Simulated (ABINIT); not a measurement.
# Quasiparticle gap of CuCl (R3m) in ABINIT, part 3 of 3

Wanted: ground state, empty states, screening and self-energy for CuCl (R3m).

ABINIT 10.8.3; LDA and many-body steps on it, plane waves. Known limits of the many-body steps: not at the basis limit; d shell near the gap, gap tends to lie low; coarse k mesh.

So far. Step 4 (Empty states on the mesh, 4×4×4 mesh, 53 bands): On this mesh the gap is 0.395 eV. Step 5 (Screening, 4×4×4 mesh, 49 bands, screening to 106.1 eV): Local fields lower ε∞ by 2 %. On a Γ-centred mesh this coarse the value itself is usually too large, while a short band sum pulls it down.

In doubt: a PseudoDojo file used here is known to give poor structures and forces, which bears on pressures, cells, forces and phonons.

## Step 6: Self-energy, 4×4×4 mesh, 49 bands, screening to 106.1 eV

The self-energy is evaluated for the states that the input lists, and the levels follow from it, in one-shot runs by the linearised quasiparticle equation.

This step: G0W0 on LDA, plane waves, norm-conserving pseudopotentials.

The input, run.abi:

```
acell 3*1.0 Angstrom
rprim 
  1.917158992637 1.106872260478 3.068559507900
  -1.917158992637 1.106872260478 3.068559507900
  -0.000000000000 -2.213744520957 3.068559507900
ntypat 2
znucl 29 17
natom 2
typat 1 2
xred 
  0.987294000000 0.987294000000 0.987294000000
  0.245706000000 0.245706000000 0.245706000000
pp_dirpath "pseudos"
pseudos "Cu.upf, Cl.upf"
ecut 38
ngkpt 4 4 4
nshiftk 1
shiftk 0 0 0
kptopt 1
chksymbreak 0
istwfk *1
occopt 1
irdwfk 1
optdriver 4
nband 49
gwcalctyp 0
ecutsigx 38
symsigma 1
nkptgw 1
kptgw 
  0.0000000000 0.0000000000 0.0000000000
bdgw 
  12 16
ecuteps 3.9
irdscr 1
ppmodel 1
indata_prefix "in"
outdata_prefix "out"
tmpdata_prefix "tmp"
```

Launch:

```sh
$ OMP_NUM_THREADS=1 mpirun -n 8 abinit run.abi > log
```

Numbers of over 12 decimals in the logs are rounded to 6 here.

Output:

```text
.Version 10.8.3 of ABINIT. v10.8.2 released Aug 2026.

 Symmetries : space group R3 m (#160); Bravais hR (rhombohedral)
[... echo of the input left out ...]
== DATASET  1 ==================================================================
-   mpi_nproc: 8, omp_nthreads: 1 (-1 if OMP is not activated)

--- !DatasetInfo
iteration_state: {dtset: 1, }
dimensions: {natom: 2, nkpt: 13, mband: 49, nsppol: 1, nspinor: 1, nspden: 1, mpw: 2970, }
cutoff_energies: {ecut:  38.0, pawecutdg:  -1.0, }
electrons: {nelect:   2.60000000E+01, charge:   0.00000000E+00, occopt:   1.00000000E+00, tsmear:   1.00000000E-02, }

 SIGMA: Calculation of the GW corrections

 Based on a program developped by R.W. Godby, V. Olevano, G. Onida, and L. Reining.
 Incorporated in ABINIT by V. Olevano, G.-M. Rignanese, and M. Torrent.
.Using double precision arithmetic ; gwpc =  8

[... cell and pseudopotentials left out ...]
--------------------------------------------------------------------------------

 ==== K-mesh for the wavefunctions ====
 Number of points in the irreducible wedge :    13
[... list of points left out ...]
 Together with  6 symmetry operations and time-reversal symmetry
 yields    64 points in the full Brillouin Zone.

 ==== Q-mesh for screening function ====
 Number of points in the irreducible wedge :    13
[... list of points left out ...]
 Together with  6 symmetry operations and time-reversal symmetry
 yields    64 points in the full Brillouin Zone.

 vcoul_init : cutoff-mode = AUXILIARY_FUNCTION
 q-points for optical limit:   1
     1)      0.000010    0.000020    0.000030
 setmesh: FFT mesh size selected  =    40x   40x   40
          total number of points  =        64000

 Number of electrons calculated from density =   26.0000; Expected =   26.0000
 average of density, n =  0.098613
 r_s =    1.3427
 omega_plasma =   30.2917 [eV]

 === KS Band Gaps ===
  >>>> For spin  1
   Minimum direct gap =   0.3953 [eV], located at k-point      :   0.0000  0.0000  0.0000
   Fundamental gap    =   0.3953 [eV], Top of valence bands at :   0.0000  0.0000  0.0000
                                       Bottom of conduction at :   0.0000  0.0000  0.0000
 SIGMA fundamental parameters:
 PLASMON POLE MODEL  1
 number of plane-waves for SigmaX                 2921
 number of plane-waves for SigmaC and W            113
 number of plane-waves for wavefunctions          2921
 number of bands                                    49
 number of independent spin polarizations            1
 number of spinorial components                      1
 number of k-points in IBZ                          13
 number of q-points in IBZ                          13
 number of symmetry operations                       6
 number of k-points in BZ                           64
 number of q-points in BZ                           64
 number of frequencies for dSigma/dE                 9
 frequency step for dSigma/dE [eV]                0.25
 number of omega for Sigma on real axis              0
 max omega for Sigma on real axis  [eV]           0.00
 zcut for avoiding poles [eV]                     0.10

 EPSILON^-1 parameters (SCR file):
 dimension of the eps^-1 matrix on file            113
 dimension of the eps^-1 matrix used               113
 number of plane-waves for wavefunctions          2921
 number of bands                                    49
 number of q-points in IBZ                          13
 number of frequencies                               2
 number of real frequencies                          1
 number of imag frequencies                          1

 matrix elements of self-energy operator (all in [eV])

 Perturbative Calculation

--- !SelfEnergy_ee
iteration_state: {dtset: 1, }
kpoint     : [   0.000,    0.000,    0.000, ]
spin       : 1
KS_gap     :    0.395
QP_gap     :    1.537
Delta_QP_KS:    1.142
data: !SigmaeeData |
     Band     E0 <VxcDFT>   SigX SigC(E0)      Z dSigC/dE  Sig(E)    E-E0       E
       12   4.199 -28.327 -35.313   6.421   0.739  -0.354 -28.745  -0.417   3.781
       13   4.199 -28.327 -35.313   6.421   0.739  -0.354 -28.745  -0.417   3.781
       14   4.594 -11.479  -6.850  -3.731   0.808  -0.238 -10.754   0.725   5.319
       15  10.662 -11.649  -6.002  -4.249   0.807  -0.239 -10.521   1.128  11.790
       16  10.662 -11.649  -6.002  -4.249   0.807  -0.239 -10.521   1.128  11.790

== END DATASET(S) ==============================================================
================================================================================

 -outvars: echo values of variables after computation  --------
           etotal      0.0000000000E+00
            nband          49
             nkpt          13
          spgroup         160
 [... the other variables as echoed above ...]

 Calculation completed.
```

It took 4.6 s on 8 MPI ranks of Arm Neoverse N1, shared host; peak memory 0.62 GiB; 36 s of CPU time.

This step gave:

| Quantity | Value |
| --- | --- |
| G0W0 gap on the points computed | 1.538 eV |
| starting gap on the mesh | 0.3954 eV |
| k of the valence top | 0, 0, 0 |
| k of the conduction bottom | 0, 0, 0 |
| Z at the valence top | 0.739 |
| Z at the conduction bottom | 0.808 |
| least direct G0W0 gap on the computed points | 1.538 eV |

The gap on the mesh goes from 0.40 eV to 1.54 eV, a correction of +1.14 eV.

Limits: finite bands, cutoff and mesh; d shell near the gap, gap tends to lie low; coarse k mesh. v1 is the top filled band, c1 the lowest empty one. The levels before and after the correction (eV, zero at the valence-band top of each column):

```csv
,conduction bottom,valence top
Kohn-Sham,0.40,0.00
G0W0,1.54,0.00
```

|  | level | energy (eV) |
| --- | --- | --- |
| Kohn-Sham | Γ v2-v1 | 0.000 |
| Kohn-Sham | Γ c1 | 0.395 |
| Kohn-Sham | Γ c2-c3 | 6.464 |
| G0W0 | Γ v2-v1 | 0.000 |
| G0W0 | Γ c1 | 1.538 |
| G0W0 | Γ c2-c3 | 8.009 |

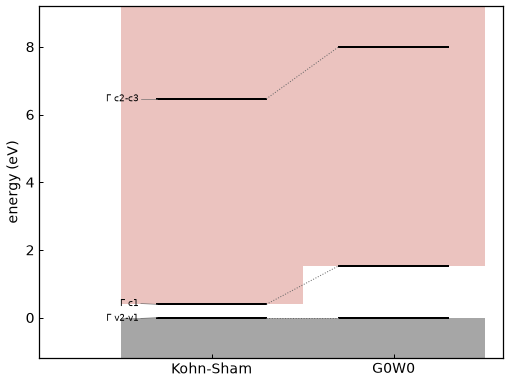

Levels before and after the correction. Shaded: valence and conduction bands.

## Step 7: Where the time went

Times are wall times on 8 MPI ranks of Arm Neoverse N1, shared host, good to a factor of about two.

| step | time | share | memory (GiB) |
| --- | --- | --- | --- |
| ground state | 21 s | 20 % | 0.56 |
| bands along the symmetry lines | 18 s | 17 % | 0.52 |
| empty states on the mesh | 18 s | 17 % | 0.5 |
| screening | 43 s | 41 % | 1.2 |
| self-energy | 4.6 s | 4 % | 0.62 |

## Step 8: Summary of results

```
LDA gap              : 0.40 eV, direct
G0W0 gap on the mesh : 1.54 eV
GW settings          : 4×4×4 mesh, 49 bands, screening to 106.1 eV, Godby-Needs plasmon pole
known limits         : not at the basis limit; d shell near the gap, gap tends to lie low; coarse k mesh
```

G0W0 moves the gap on the mesh from 0.40 eV to 1.54 eV (+1.14 eV), with Z of 0.74 and 0.81 at the edges. Local fields lower the RPA ε∞ on this mesh from 24.33 to 23.79; a Γ-centred mesh this coarse tends to raise both, most where the direct gap is narrow, while a short band sum lowers them. Only 1 of the mesh's irreducible points was corrected, so a valley elsewhere could overtake. The dearest step here is «screening». Bands and cutoff are finite, so the gap is not at the basis limit. The miss can reach some tenths of an eV and take either sign; the mesh is an error of its own. In the G0W0 run levels were corrected at 1 k point alone, so a gap called «on the mesh» is the least over those, and an edge elsewhere would be missed. The 4×4×4 mesh is coarse for this cell, which bears on the long-range parts of exchange and screening. A d shell, filled or nearly so, lies near the gap. One-shot GW converges very slowly in bands there, not always from below, and on a semilocal start the gap tends to come out low; starts rich in exact exchange can overshoot instead.

[Paths, hosts, dates, memory and timing lines, banners, echoed tables and standing remarks are left out of the program output.]

[Logs are printed without paths, hosts, clocks, repeated set-up lines and the standing remarks that a program may print on its own settings, such as how far it seeks lower states.]

[Runs of the session that timed out or met a known fault of the program may be left out.]

[Hosts, paths, dates, database ids (printed as entryN), source tags and the programs' standing remarks are cut or masked in the printed files.]

[G0W0 gaps are taken among the corrected bands and points alone; a level outside them can change the order at an edge.]

[Where the unnamed code stands beside ABINIT at settings called matched, ABINIT's density can come from a denser mesh and the files from another edition; pairs whose starting gaps differed by over 0.03 eV were left out, so agreement reads better than it is.]
